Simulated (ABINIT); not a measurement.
# BN (R3m): G0W0 in ABINIT against the exchange cutoff, part 2 of 2

Aim: move the exchange cutoff of a G0W0 run on BN (R3m) over a wide range.

ABINIT 10.8.3; LDA and many-body steps on it, plane waves. Known limits of the many-body steps: not at the basis limit.

So far. Step 2 (Screening, 6×6×6 mesh, 12 bands, screening to 106.1 eV): Local fields lower ε∞ by 7 %.

### Step 5. 14.4 Ha

Level of this step: G0W0 on LDA, plane waves, norm-conserving pseudopotentials (ABINIT).

The self-energy is evaluated for the states that the input lists, and the levels follow from it, in one-shot runs by the linearised quasiparticle equation.

run.abi

```
acell 3*1.0 Angstrom
rprim 
  1.251121783212 0.722335498301 3.372934403305
  -1.251121783212 0.722335498301 3.372934403305
  -0.000000000000 -1.444670996678 3.372934403289
ntypat 2
znucl 5 7
natom 2
typat 1 2
xred 
  0.999671200000 0.999671200000 0.999671200000
  0.332761800000 0.332761800000 0.332761800000
pp_dirpath "pseudos"
pseudos "B.upf, N.upf"
ecut 36
ngkpt 6 6 6
nshiftk 1
shiftk 0 0 0
kptopt 1
chksymbreak 0
istwfk *1
occopt 1
irdwfk 1
optdriver 4
nband 12
gwcalctyp 0
ecutsigx 14.4
symsigma 1
nkptgw 3
kptgw 
  -0.3333333333 0.3333333333 0.0000000000
  0.5000000000 0.5000000000 0.0000000000
  0.0000000000 0.0000000000 0.0000000000
bdgw 
  3 6
  3 6
  3 7
ecuteps 3.9
irdscr 1
ppmodel 1
indata_prefix "in"
outdata_prefix "out"
tmpdata_prefix "tmp"
```

Launch:

```console
$ OMP_NUM_THREADS=1 mpirun -n 4 abinit run.abi > log
```

Output:

```text
.Version 10.8.3 of ABINIT. v10.8.2 released Aug 2026.

 Symmetries : space group R3 m (#160); Bravais hR (rhombohedral)
[... echo of the input left out ...]
== DATASET  1 ==================================================================
-   mpi_nproc: 4, omp_nthreads: 1 (-1 if OMP is not activated)

--- !DatasetInfo
iteration_state: {dtset: 1, }
dimensions: {natom: 2, nkpt: 32, mband: 12, nsppol: 1, nspinor: 1, nspden: 1, mpw: 1289, }
cutoff_energies: {ecut:  36.0, pawecutdg:  -1.0, }
[...]
Band     E0 <VxcDFT>   SigX SigC(E0)      Z dSigC/dE  Sig(E)    E-E0       E
[...]
6  14.067 -14.384  -7.366  -3.529   0.838  -0.193 -11.460   2.924  16.991
        7  14.067 -14.384  -7.366  -3.529   0.838  -0.193 -11.460   2.924  16.991

== END DATASET(S) ==============================================================
================================================================================

 -outvars: echo values of variables after computation  --------
           etotal      0.0000000000E+00
            nband          12
             nkpt          32
          spgroup         160
 [... the other variables as echoed above ...]

 Calculation completed.
```

Elapsed: 2.3 s, on 4 MPI ranks of Arm Neoverse V2, shared host; peak memory 0.15 GiB; 9 s of CPU time.

This step gave:

```yaml
g0w0_gap_on_the_points_computed: 5.813 eV
starting_gap_on_the_mesh: 4.132 eV
k_of_the_valence_top: -0.3333, 0.3333, 0
k_of_the_conduction_bottom: 0.5, 0.5, 0
least_direct_g0w0_gap_on_the_computed_points: 6.376 eV
```

The gap on the mesh goes from 4.13 eV to 5.81 eV, a correction of +1.68 eV.

### Step 6. 25.2 Ha

run.abi: that of step 5 with these lines changed.

```diff
@@ -26,3 +26,3 @@
 gwcalctyp 0
-ecutsigx 14.4
+ecutsigx 25.2
 symsigma 1
```

Output:

```text
.Version 10.8.3 of ABINIT. v10.8.2 released Aug 2026.

 Symmetries : space group R3 m (#160); Bravais hR (rhombohedral)
[... echo of the input left out ...]
== DATASET  1 ==================================================================
-   mpi_nproc: 4, omp_nthreads: 1 (-1 if OMP is not activated)

--- !DatasetInfo
iteration_state: {dtset: 1, }
dimensions: {natom: 2, nkpt: 32, mband: 12, nsppol: 1, nspinor: 1, nspden: 1, mpw: 1289, }
cutoff_energies: {ecut:  36.0, pawecutdg:  -1.0, }
[...]
Band     E0 <VxcDFT>   SigX SigC(E0)      Z dSigC/dE  Sig(E)    E-E0       E
[...]
6  14.067 -14.384  -7.392  -3.529   0.838  -0.193 -11.482   2.902  16.969
        7  14.067 -14.384  -7.392  -3.529   0.838  -0.193 -11.482   2.902  16.969

== END DATASET(S) ==============================================================
================================================================================

 -outvars: echo values of variables after computation  --------
           etotal      0.0000000000E+00
            nband          12
             nkpt          32
          spgroup         160
 [... the other variables as echoed above ...]

 Calculation completed.
```

It took 2.6 s on 4 MPI ranks; peak memory 0.15 GiB.

This step gave:

- G0W0 gap on the points computed: 5.859 eV
- starting gap on the mesh: 4.132 eV
- k of the valence top: -0.3333, 0.3333, 0
- k of the conduction bottom: 0.5, 0.5, 0
- least direct G0W0 gap on the computed points: 6.427 eV

Against the run before, the gap moves by +0.046 eV.

### Step 7. 36 Ha

run.abi: that of step 6 with these lines changed.

```diff
@@ -26,3 +26,3 @@
 gwcalctyp 0
-ecutsigx 25.2
+ecutsigx 36
 symsigma 1
```

Output:

```text
.Version 10.8.3 of ABINIT. v10.8.2 released Aug 2026.

 Symmetries : space group R3 m (#160); Bravais hR (rhombohedral)
[... echo of the input left out ...]
== DATASET  1 ==================================================================
-   mpi_nproc: 4, omp_nthreads: 1 (-1 if OMP is not activated)

--- !DatasetInfo
iteration_state: {dtset: 1, }
dimensions: {natom: 2, nkpt: 32, mband: 12, nsppol: 1, nspinor: 1, nspden: 1, mpw: 1289, }
cutoff_energies: {ecut:  36.0, pawecutdg:  -1.0, }
[...]
Band     E0 <VxcDFT>   SigX SigC(E0)      Z dSigC/dE  Sig(E)    E-E0       E
[...]
6  14.067 -14.384  -7.395  -3.529   0.838  -0.193 -11.484   2.900  16.967
        7  14.067 -14.384  -7.395  -3.529   0.838  -0.193 -11.484   2.900  16.967

== END DATASET(S) ==============================================================
================================================================================

 -outvars: echo values of variables after computation  --------
           etotal      0.0000000000E+00
            nband          12
             nkpt          32
          spgroup         160
 [... the other variables as echoed above ...]

 Calculation completed.
```

The job ended after 3.2 s (4 MPI ranks; peak memory 0.42 GiB; 13 s of CPU time).

Numbers from this step:

| Quantity | Value |
| --- | --- |
| G0W0 gap on the points computed | 5.865 eV |
| starting gap on the mesh | 4.132 eV |
| k of the valence top | -0.3333, 0.3333, 0 |
| k of the conduction bottom | 0.5, 0.5, 0 |
| least direct G0W0 gap on the computed points | 6.433 eV |

Against the run before, the gap moves by +0.006 eV.

### Step 8. The runs together

Times are wall times on 4 MPI ranks of Arm Neoverse V2, shared host, good to a factor of about two. A run's time includes the screening step that it read.

| run | mesh | bands | screening cutoff (eV) | DFT gap (eV) | gap on the mesh (eV) | direct (eV) | ε∞ used | time |
| --- | --- | --- | --- | --- | --- | --- | --- | --- |
| 3.6 Ha | 6×6×6 | 12 | 106.1 | 4.132 | 4.905 | 5.408 | 3.87 | 8.5 s |
| 7.2 Ha | 6×6×6 | 12 | 106.1 | 4.132 | 5.580 | 6.120 | 3.87 | 8.7 s |
| 14.4 Ha | 6×6×6 | 12 | 106.1 | 4.132 | 5.813 | 6.376 | 3.87 | 8.8 s |
| 25.2 Ha | 6×6×6 | 12 | 106.1 | 4.132 | 5.859 | 6.427 | 3.87 | 9 s |
| 36 Ha | 6×6×6 | 12 | 106.1 | 4.132 | 5.865 | 6.433 | 3.87 | 9.6 s |

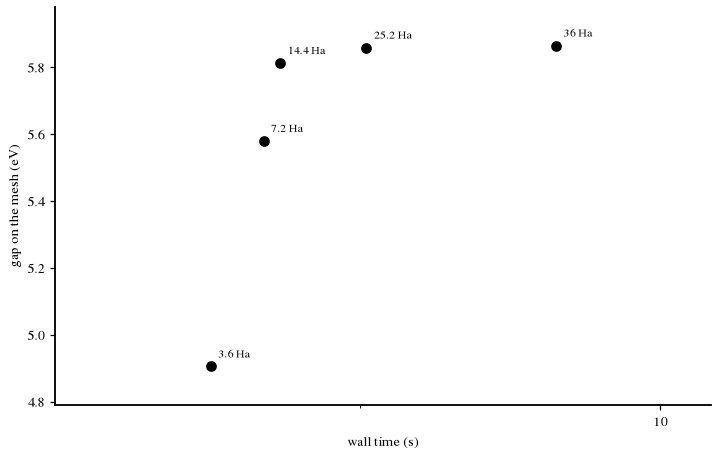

Result against wall time.

### Step 9. Outcome

| Property | Result |
| --- | --- |
| 3.6 Ha | 4.905 eV |
| 7.2 Ha | 5.580 eV |
| 14.4 Ha | 5.813 eV |
| 25.2 Ha | 5.859 eV |
| 36 Ha | 5.865 eV |
| known limits | not at the basis limit |

The setting moved: exchange cutoff. From 3.6 Ha to 36 Ha the gap moves by +0.96 eV. It holds to 0.03 eV from 25.2 Ha on. Bands and screening cutoff are coupled, so a series along one setting does not show full convergence. Below the screening cutoff the correlation part is cut too. Bands and cutoff are finite, so the gap is not at the basis limit. The miss can reach some tenths of an eV and take either sign; the mesh is an error of its own. In the G0W0 runs levels were corrected at 3 k points alone, so a gap called «on the mesh» is the least over those, and an edge elsewhere would be missed.

[Paths, hosts, dates, memory and timing lines, banners, echoed tables and standing remarks are left out of the program output.]

[Logs are printed without paths, hosts, clocks, repeated set-up lines and the standing remarks that a program may print on its own settings, such as how far it seeks lower states.]

[Runs of the session that timed out or met a known fault of the program may be left out.]

[Hosts, paths, dates, database ids (printed as entryN), source tags and the programs' standing remarks are cut or masked in the printed files.]

[G0W0 gaps are taken among the corrected bands and points alone; a level outside them can change the order at an edge.]

[Where the unnamed code stands beside ABINIT at settings called matched, ABINIT's density can come from a denser mesh and the files from another edition; pairs whose starting gaps differed by over 0.03 eV were left out, so agreement reads better than it is.]
